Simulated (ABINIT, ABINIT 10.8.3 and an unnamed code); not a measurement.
# Do two plane-wave codes agree on CdS (Hawleyite)?

Wanted: a cross-check of GW on CdS (Hawleyite) between programs and kinds of potentials.

Method: PBE and many-body steps on it, plane waves, in ABINIT 10.8.3 and the unnamed code.

### Step 1. The structure

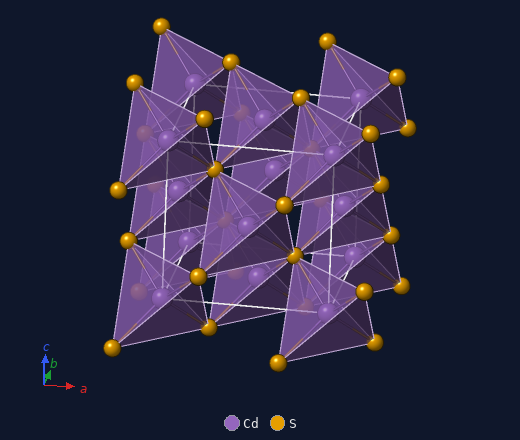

The cell as given, slightly off an axis (cadmium purple, sulfur orange). This picture shows the conventional cell, with its axes. Some periodic images of atoms are drawn too.

The cell and positions come from the Crystallography Open Database and are kept as given unless a step says otherwise.

### Step 2. Empty states on the mesh, 4×4×4 mesh, 363 bands

This step: ABINIT 10.8.3; DFT, PBE, plane waves, norm-conserving pseudopotentials.

The sums over transitions need many empty states on a uniform mesh; this step solves for them.

Contents of run.abi:

```
acell 3*1.0 Angstrom
rprim 
  -0.000000000000 2.916500000000 2.916500000000
  2.916500000000 -0.000000000000 2.916500000000
  2.916500000000 2.916500000000 -0.000000000000
ntypat 2
znucl 48 16
natom 2
typat 1 2
xred 
  0.000000000000 0.000000000000 0.000000000000
  0.250000000000 0.250000000000 0.250000000000
pp_dirpath "pseudos"
pseudos "Cd.upf, S.upf"
ecut 47
ngkpt 4 4 4
nshiftk 1
shiftk 0 0 0
kptopt 1
chksymbreak 0
iscf -2
irdden 1
istwfk *1
nband 363
nbdbuf 32
tolwfr 1e-09
nstep 60
prtvol 0
indata_prefix "in"
outdata_prefix "out"
tmpdata_prefix "tmp"
```

On the command line:

```bash
OMP_NUM_THREADS=1 mpirun -n 4 abinit run.abi > log
```

Numbers of over 12 decimals in the logs are rounded to 6 here.

What it wrote:

```text
.Version 10.8.3 of ABINIT. v10.8.2 released Aug 2026.

 Symmetries : space group F-4 3 m (#216); Bravais cF (face-center cubic)
[... echo of the input left out ...]
== DATASET  1 ==================================================================
-   mpi_nproc: 4, omp_nthreads: 1 (-1 if OMP is not activated)

--- !DatasetInfo
iteration_state: {dtset: 1, }
dimensions: {natom: 2, nkpt: 8, mband: 363, nsppol: 1, nspinor: 1, nspden: 1, mpw: 5180, }
cutoff_energies: {ecut:  47.0, pawecutdg:  -1.0, }
[...]
7.41827    7.43679    7.43679    7.43679    7.53690    7.59463    7.59463    7.59484
   7.63352    7.63358    7.65873    7.65877    7.66070    7.68006    7.68010    7.68076
   7.78270    7.78340    7.79205
 prteigrs : prtvol=0 or 1, do not print more k-points.

== END DATASET(S) ==============================================================
================================================================================

 -outvars: echo values of variables after computation  --------
            nband         363
             nkpt           8
          spgroup         216
 [... the other variables as echoed above ...]

 Calculation completed.
```

Numbers from this step:

```yaml
gap: 1.145 eV
k_of_the_valence_top: 0, 0, 0
k_of_the_conduction_bottom: 0, 0, 0
least_direct_gap: 1.145 eV
k_points_computed: 8
lowest_point_of_the_top_converged_band_above_the_valence_top: 189.0454 eV
```

On this mesh the gap is 1.145 eV.

The density comes from a self-consistent run that is not shown.

### Step 3. Screening, 4×4×4 mesh, 142 bands, screening to 176.9 eV

The RPA dielectric matrix is built and inverted for each q.

This step: RPA screening on PBE, plane waves, norm-conserving pseudopotentials.

run.abi, as its differences from that of step 2:

```diff
@@ -20,10 +20,11 @@
 chksymbreak 0
-iscf -2
-irdden 1
 istwfk *1
-nband 363
-nbdbuf 32
-tolwfr 1e-09
-nstep 60
-prtvol 0
+occopt 1
+irdwfk 1
+optdriver 3
+nband 142
+ecuteps 6.5
+inclvkb 2
+awtr 1
+symchi 1
 indata_prefix "in"
```

What it wrote:

```text
.Version 10.8.3 of ABINIT. v10.8.2 released Aug 2026.

 Symmetries : space group F-4 3 m (#216); Bravais cF (face-center cubic)
[... echo of the input left out ...]
== DATASET  1 ==================================================================
-   mpi_nproc: 4, omp_nthreads: 1 (-1 if OMP is not activated)

--- !DatasetInfo
iteration_state: {dtset: 1, }
dimensions: {natom: 2, nkpt: 8, mband: 142, nsppol: 1, nspinor: 1, nspden: 1, mpw: 5180, }
cutoff_energies: {ecut:  47.0, pawecutdg:  -1.0, }
electrons: {nelect:   2.60000000E+01, charge:   0.00000000E+00, occopt:   1.00000000E+00, tsmear:   1.00000000E-02, }

 SCREENING: Calculation of the susceptibility and dielectric matrices

 Based on a program developped by R.W. Godby, V. Olevano, G. Onida, and L. Reining.
 Incorporated in ABINIT by V. Olevano, G.-M. Rignanese, and M. Torrent.
.Using double precision arithmetic ; gwpc =  8

[... cell and pseudopotentials left out ...]
--------------------------------------------------------------------------------

 ==== K-mesh for the wavefunctions ====
 Number of points in the irreducible wedge :     8
[... list of points left out ...]
 Together with 24 symmetry operations and time-reversal symmetry
 yields    64 points in the full Brillouin Zone.

 ==== Q-mesh for the screening function ====
 Number of points in the irreducible wedge :     8
[... list of points left out ...]
 Together with 24 symmetry operations and time-reversal symmetry
 yields    64 points in the full Brillouin Zone.

 setmesh: FFT mesh size selected  =    36x   36x   36
          total number of points  =        46656

 vcoul_init : cutoff-mode = AUXILIARY_FUNCTION
 q-points for optical limit:   1
     1)      0.000010    0.000020    0.000030

- screening: taking advantage of time-reversal symmetry
- Maximum band index for partially occupied states nbvw = 13
- Remaining bands to be divided among processors   nbcw = 129
- Number of bands treated by each node ~32

 Number of electrons calculated from density =   26.0000; Expected =   26.0000
 average of density, n =  0.077653
 r_s =    1.4541
 omega_plasma =   26.8804 [eV]

 calculating chi0 at frequencies [eV] :
  1    0.000000E+00    0.000000E+00
  2    0.000000E+00    2.688042E+01

--------------------------------------------------------------------------------
  q-point number  1        q = ( 0.000000, 0.000000, 0.000000) [r.l.u.]
--------------------------------------------------------------------------------
[... chi0 elements left out ...]
 For q-point:  0.000010 0.000020 0.000030
  dielectric constant =  11.0704
  dielectric constant without local fields =  11.7792

  Average fulfillment of the sum rule on Im[epsilon] for q-point    1 :     71.55  [%]
[... wings left out ...]
  q-point number  2        q = ( 0.250000, 0.000000, 0.000000) [r.l.u.]
--------------------------------------------------------------------------------
[... chi0 elements left out ...]
  Average fulfillment of the sum rule on Im[epsilon] for q-point    2 :     81.89  [%]

 [... 6 further q-points ...]
```

This step gave:

| Item | Value |
| --- | --- |
| ε∞ with local fields, on this mesh, along the program's q direction | 11.07 |
| the same without local fields | 11.78 |
| plasma frequency | 26.88 eV |
| plane waves in the screening matrix | 283 |

Local fields lower ε∞ by 6 %. On a Γ-centred mesh this coarse the value itself is usually too large, while a short band sum pulls it down.

### Step 4. ABINIT, norm-conserving, Godby-Needs plasmon pole

The self-energy is evaluated for the states that the input lists, and the levels follow from it, in one-shot runs by the linearised quasiparticle equation.

This step: G0W0 on PBE, plane waves, norm-conserving pseudopotentials.

run.abi, as its differences from that of step 3:

```diff
@@ -23,8 +23,15 @@
 irdwfk 1
-optdriver 3
+optdriver 4
 nband 142
+gwcalctyp 0
+ecutsigx 47
+symsigma 1
+nkptgw 1
+kptgw 
+  0.0000000000 0.0000000000 0.0000000000
+bdgw 
+  11 17
 ecuteps 6.5
-inclvkb 2
-awtr 1
-symchi 1
+irdscr 1
+ppmodel 1
 indata_prefix "in"
```

What it wrote:

```text
.Version 10.8.3 of ABINIT. v10.8.2 released Aug 2026.

 Symmetries : space group F-4 3 m (#216); Bravais cF (face-center cubic)
[... echo of the input left out ...]
== DATASET  1 ==================================================================
-   mpi_nproc: 4, omp_nthreads: 1 (-1 if OMP is not activated)

--- !DatasetInfo
iteration_state: {dtset: 1, }
dimensions: {natom: 2, nkpt: 8, mband: 142, nsppol: 1, nspinor: 1, nspden: 1, mpw: 5180, }
cutoff_energies: {ecut:  47.0, pawecutdg:  -1.0, }
electrons: {nelect:   2.60000000E+01, charge:   0.00000000E+00, occopt:   1.00000000E+00, tsmear:   1.00000000E-02, }

 SIGMA: Calculation of the GW corrections

 Based on a program developped by R.W. Godby, V. Olevano, G. Onida, and L. Reining.
 Incorporated in ABINIT by V. Olevano, G.-M. Rignanese, and M. Torrent.
.Using double precision arithmetic ; gwpc =  8

[... cell and pseudopotentials left out ...]
--------------------------------------------------------------------------------

 ==== K-mesh for the wavefunctions ====
 Number of points in the irreducible wedge :     8
[... list of points left out ...]
 Together with 24 symmetry operations and time-reversal symmetry
 yields    64 points in the full Brillouin Zone.

 ==== Q-mesh for screening function ====
 Number of points in the irreducible wedge :     8
[... list of points left out ...]
 Together with 24 symmetry operations and time-reversal symmetry
 yields    64 points in the full Brillouin Zone.

 vcoul_init : cutoff-mode = AUXILIARY_FUNCTION
 q-points for optical limit:   1
     1)      0.000010    0.000020    0.000030
 setmesh: FFT mesh size selected  =    50x   50x   50
          total number of points  =       125000

 Number of electrons calculated from density =   26.0000; Expected =   26.0000
 average of density, n =  0.077653
 r_s =    1.4541
 omega_plasma =   26.8804 [eV]

 === KS Band Gaps ===
  >>>> For spin  1
   Minimum direct gap =   1.1447 [eV], located at k-point      :   0.0000  0.0000  0.0000
   Fundamental gap    =   1.1447 [eV], Top of valence bands at :   0.0000  0.0000  0.0000
                                       Bottom of conduction at :   0.0000  0.0000  0.0000
 SIGMA fundamental parameters:
 PLASMON POLE MODEL  1
 number of plane-waves for SigmaX                 5065
 number of plane-waves for SigmaC and W            283
 number of plane-waves for wavefunctions          5065
 number of bands                                   142
 number of independent spin polarizations            1
 number of spinorial components                      1
 number of k-points in IBZ                           8
 number of q-points in IBZ                           8
 number of symmetry operations                      24
 number of k-points in BZ                           64
 number of q-points in BZ                           64
 number of frequencies for dSigma/dE                 9
 frequency step for dSigma/dE [eV]                0.25
 number of omega for Sigma on real axis              0
 max omega for Sigma on real axis  [eV]           0.00
 zcut for avoiding poles [eV]                     0.10

 EPSILON^-1 parameters (SCR file):
 dimension of the eps^-1 matrix on file            283
 dimension of the eps^-1 matrix used               283
 number of plane-waves for wavefunctions          5065
 number of bands                                   142
 number of q-points in IBZ                           8
 number of frequencies                               2
 number of real frequencies                          1
 number of imag frequencies                          1

 matrix elements of self-energy operator (all in [eV])

 Perturbative Calculation

--- !SelfEnergy_ee
iteration_state: {dtset: 1, }
kpoint     : [   0.000,    0.000,    0.000, ]
spin       : 1
KS_gap     :    1.145
QP_gap     :    2.098
Delta_QP_KS:    0.953
data: !SigmaeeData |
     Band     E0 <VxcDFT>   SigX SigC(E0)      Z dSigC/dE  Sig(E)    E-E0       E
       11   4.366 -15.389 -18.420   1.995   0.781  -0.280 -16.198  -0.809   3.557
       12   4.366 -15.389 -18.420   1.995   0.781  -0.280 -16.198  -0.809   3.557
       13   4.366 -15.389 -18.420   1.995   0.781  -0.280 -16.198  -0.809   3.557
       14   5.511 -10.636  -6.668  -3.791   0.812  -0.231 -10.492   0.144   5.655
       15  10.897 -10.642  -5.801  -4.356   0.810  -0.235 -10.249   0.393  11.290
       16  10.897 -10.642  -5.801  -4.356   0.810  -0.235 -10.249   0.393  11.290
       17  10.897 -10.642  -5.801  -4.356   0.810  -0.235 -10.249   0.393  11.290

== END DATASET(S) ==============================================================
================================================================================

 -outvars: echo values of variables after computation  --------
           etotal      0.0000000000E+00
            nband         142
             nkpt           8
          spgroup         216
 [... the other variables as echoed above ...]

 Calculation completed.
```

Numbers from this step:

| Property | Result |
| --- | --- |
| G0W0 gap on the points computed | 2.098 eV |
| starting gap on the mesh | 1.145 eV |
| k of the valence top | 0, 0, 0 |
| k of the conduction bottom | 0, 0, 0 |
| Z at the valence top | 0.781 |
| Z at the conduction bottom | 0.812 |
| least direct G0W0 gap on the computed points | 2.098 eV |

The gap on the mesh goes from 1.14 eV to 2.10 eV, a correction of +0.95 eV.

### Step 5. The unnamed code, norm-conserving, Godby-Needs plasmon pole

This step: unnamed code; G0W0 on PBE, plane waves, norm-conserving pseudopotentials.

G0W0 replaces the xc potential by the self-energy, built once from these orbitals. Only a window of levels is corrected, while the sums run over the empty bands that the input names.

Contents of input.yaml:

```yaml
crystal:
  lattice:
    - [0.0, 2.9165, 2.9165]
    - [2.9165, 0.0, 2.9165]
    - [2.9165, 2.9165, 0.0]
  atoms:
    - { symbol: Cd, position: [0.0, 0.0, 0.0] }
    - { symbol: S, position: [0.25, 0.25, 0.25] }
kpoints:
  mp_grid: { grid: [4, 4, 4] }
hamiltonian:
  xc: pbe
  pseudopotentials: { kind: nc, accuracy: standard }
scf:
  occupations: { method: fixed }
gw:
  n_empty_bands: 129
  ecut_chi: 176.87
  qp_bands: [v2, c2]
  qp_kpoints: [[0.0, 0.0, 0.0]]
  screening: { model: godby_needs }
  pair_densities: pseudo
  plasmon_pole_fit_frequency: 26.8804
basis:
  ecutwfc: 1278.94
```

On the command line:

```bash
dft run input.yaml --threads 4 --pin off --max-ram 14745MiB --backend cpu --events-out ev --progress --plain --runs-dir out
```

What it wrote:

```text
Warning: basis.ecutwfc = 1278.94 eV is below the records' recommended 1387.780699 eV, and the density's cutoff is lower with it unless basis.ecutrho_ratio is high enough to keep the records' density cutoff: compare with a run at a higher cutoff
Engine: dft, aarch64-unknown-linux-gnu
Pseudopotentials: kind: nc
Pseudopotential: Cd, nc, valence charge 20, recommended cutoff 1387.780699 eV (normal), Cd.nc.paw (PseudoDojo's, or run here from an input of PseudoDojo's; its table is named by hamiltonian.pseudopotentials.accuracy)
Pseudopotential: S, nc, valence charge 6, recommended cutoff 770 eV (normal), S.nc.paw (PseudoDojo's, or run here from an input of PseudoDojo's; its table is named by hamiltonian.pseudopotentials.accuracy)
Functional definition: PBE
  parameter kappa = 0.804
  parameter beta = 0.066725
  exchange = pbe_x(kappa = kappa, mu = beta*pi^2/3)
  correlation = pbe_c(beta = beta)
Crystal: 2 atoms, lattice volume = 49.615 Å³
Basis set: ecut = 1278.94 eV, 5065 PW (Γ)
Bands: 17, of which v1, the nominal top of the filled ones, is band 13 counted from 1 (12 counted from 0)
Symmetry: 24 space group operations
Space group: F-43m (ITA 216), of the structure as read, at distance tolerance 3.7e-5 Å
k-points: 8 of 64 (time reversal used)
Non-local potential: Cd, projectors of the file, l = 0: 2, l = 1: 2, l = 2: 2
Non-local potential: S, projectors of the file, l = 0: 2, l = 1: 2, l = 2: 2
Initial density: superposition of atomic densities (chi_scale 0.1, normalization cell, long waves kept (reshape's long-wave potential 0.00 eV rms))
Initial wavefunctions: pseudopotential atomic-orbital guess
Functional: x = pbe(κ = 0.804, μ = 0.219515), c = pbe(β = 0.066725)
SCF iter   1: F=—  HF=-5071.850339 eV  |F-HF|=—  |Δ(HF+E_count)|=         —  Δρ=3.42e-2  dr2=4.35e-1  ethr=3.10e-3  ⟨swp⟩=5.8  Hψ=675  notcnv=0  defer=7
preconditioner: auto → none  [insulator: Δε(μ)=1.359 eV  Ē_g=12.600 eV  n_scr=14 (ndim 8)  ℏωp=22.4 eV  f_vac=0.068  ε∞_Penn≈4.2]
SCF iter   2: F=—  HF=-5071.747016 eV  |F-HF|=—  |Δ(HF+E_count)|=   1.03e-1  Δρ=1.22e-2  dr2=3.33e-2  ethr=1.67e-3  ⟨swp⟩=2.5  Hψ=290  notcnv=0  defer=13
SCF iter   3: F=—  HF=-5071.747034 eV  |F-HF|=—  |Δ(HF+E_count)|=   1.76e-5  Δρ=5.27e-3  dr2=6.72e-3  ethr=1.28e-4  ⟨swp⟩=2.1  Hψ=258  notcnv=0  defer=13
SCF iter   4: F=—  HF=-5071.748127 eV  |F-HF|=—  |Δ(HF+E_count)|=   1.09e-3  Δρ=1.43e-3  dr2=9.37e-4  ethr=2.58e-5  ⟨swp⟩=2.6  Hψ=230  notcnv=0  defer=13
SCF iter   5: F=—  HF=-5071.747836 eV  |F-HF|=—  |Δ(HF+E_count)|=   2.92e-4  Δρ=2.43e-4  dr2=1.05e-5  ethr=3.61e-6  ⟨swp⟩=2.0  Hψ=254  notcnv=0  defer=16
SCF iter   6: F=—  HF=-5071.747848 eV  |F-HF|=—  |Δ(HF+E_count)|=   1.26e-5  Δρ=4.16e-5  dr2=2.73e-7  ethr=4.02e-8  ⟨swp⟩=2.0  Hψ=213  notcnv=0  defer=10
SCF iter   7: F=-5071.747849 eV  HF=-5071.747849 eV  |F-HF|=3.27e-9  |Δ(HF+E_count)|=   1.26e-7  Δρ=1.17e-5  dr2=1.55e-8  ethr=3.85e-10  ⟨swp⟩=8.0  Hψ=743  notcnv=0
SCF 1 converged in 7 iterations: F = -5071.747849 eV  dr2 = 1.55e-8
NSCF: frozen V_eff on 8 k-points
G₀W₀ screening: q 1/8
[... further progress lines ...]
NSCF: frozen V_eff on 1 k-points
SCF converged after 7 iterations
Free energy (F): -5071.747849 eV
Harris-Foulkes:  -5071.747849 eV  (|F-HF|=3.27e-9)
Internal energy: -5071.747849 eV  (E = F + TS)
E sigma→0 (E₀):  -5071.747849 eV
Fermi energy:    7.002095 eV
--- Per-component energies (eV) ---
  E_band       = -505.060681
  E_kinetic    = 1779.769431
  E_local      = -5331.094339  (includes V_loc(G=0)·N_el)
  E_nonlocal   = 156.278596
  E_hartree    = 1773.673636
  E_xc         = -745.393874
  E_vxc        = -657.356706  (∫ρ·V_xc dr)
  E_ewald      = -2704.981299
  E_smearing   = -0.000000  (= −TS)
  E_closure    = 0.000000  (closes the sum)
  Σ components = -5071.747849   (vs F -5071.747849, Δ=0.00e0)
--- Band table (eV; the first three rows and the last of 8) ---
  k-point 0: bands = [... 9 lower, -0.2632, 7.0021, 7.0021, 7.0021, 8.1368, 13.5197, 13.5197, 13.5197]
  k-point 1: bands = [... 9 lower, -0.2589, 4.5071, 6.6055, 6.6055, 9.7731, 13.2728, 14.0225, 14.0225]
  k-point 2: bands = [... 9 lower, 0.1189, 2.5998, 6.2507, 6.2507, 10.0047, 13.9868, 13.9868, 14.4605]
  k-point 7: bands = [... 9 lower, 0.3695, 3.1000, 4.7370, 4.8140, 12.4186, 12.4244, 14.2187, 15.0357]
--- G₀W₀: ω_p = 26.8804 eV, 64 q-points, 129 empty bands' worth ---
  eigenvalues of the whole cell's RPA ε∞ on this k-mesh (on a slab, of 1 + 4πα/V) = 10.7156, 10.7156, 10.7156; static W/v taken at q = 0 is 0.093322
  GN-PPA: 975336/4458637 pairs with Re ω̃² < 0 across q-mesh
  bands read: the sum over 142 bands ends inside a degenerate multiplet in 2 slots, whose members it reads at an even weight; the widest, k=2: bands 142 to 143 (counted from 1) at 1/2 each
    ik  band        ε_KS         Σx   Σc(E_QP)       V_xc       Z   E_QP_lin       E_QP  E_QP is
     0    12      7.0021   -18.5123     2.3183   -15.3762  0.7788     6.1801     6.1842  root
     0    13      7.0021   -18.5123     2.3183   -15.3762  0.7788     6.1801     6.1842  root
     0    14      8.1368    -6.6783    -3.8805   -10.6441  0.8117     8.2222     8.2221  root
     0    15     13.5197    -5.8031    -4.4752   -10.6424  0.8074    13.8848    13.8838  root
```

The job ended after 14 s (4 threads; peak memory 0.93 GiB; 49 s of CPU time).

This step gave:

```yaml
g0w0_gap_on_the_points_computed: 2.038 eV
starting_gap_on_the_mesh: 1.135 eV
z_at_the_valence_top: 0.7788
z_at_the_conduction_bottom: 0.8117
k_of_the_valence_top: 0, 0, 0
k_of_the_conduction_bottom: 0, 0, 0
gap_by_the_linearised_equation: 2.042 eV
```

Against G0W0 in ABINIT (4×4×4 mesh, 142 bands, screening to 176.9 eV, Godby-Needs plasmon pole), the gap moves by −0.060 eV.

[end of part 1 of 2]

[Paths, hosts, dates, memory and timing lines, banners, echoed tables and standing remarks are left out of the program output.]

[Logs are printed without paths, hosts, clocks, repeated set-up lines and the standing remarks that a program may print on its own settings, such as how far it seeks lower states.]

[Runs of the session that timed out or met a known fault of the program may be left out.]

[Hosts, paths, dates, database ids (printed as entryN), source tags and the programs' standing remarks are cut or masked in the printed files.]

[G0W0 gaps are taken among the corrected bands and points alone; a level outside them can change the order at an edge.]

[Where the unnamed code stands beside ABINIT at settings called matched, ABINIT's density can come from a denser mesh and the files from another edition; pairs whose starting gaps differed by over 0.03 eV were left out, so agreement reads better than it is.]
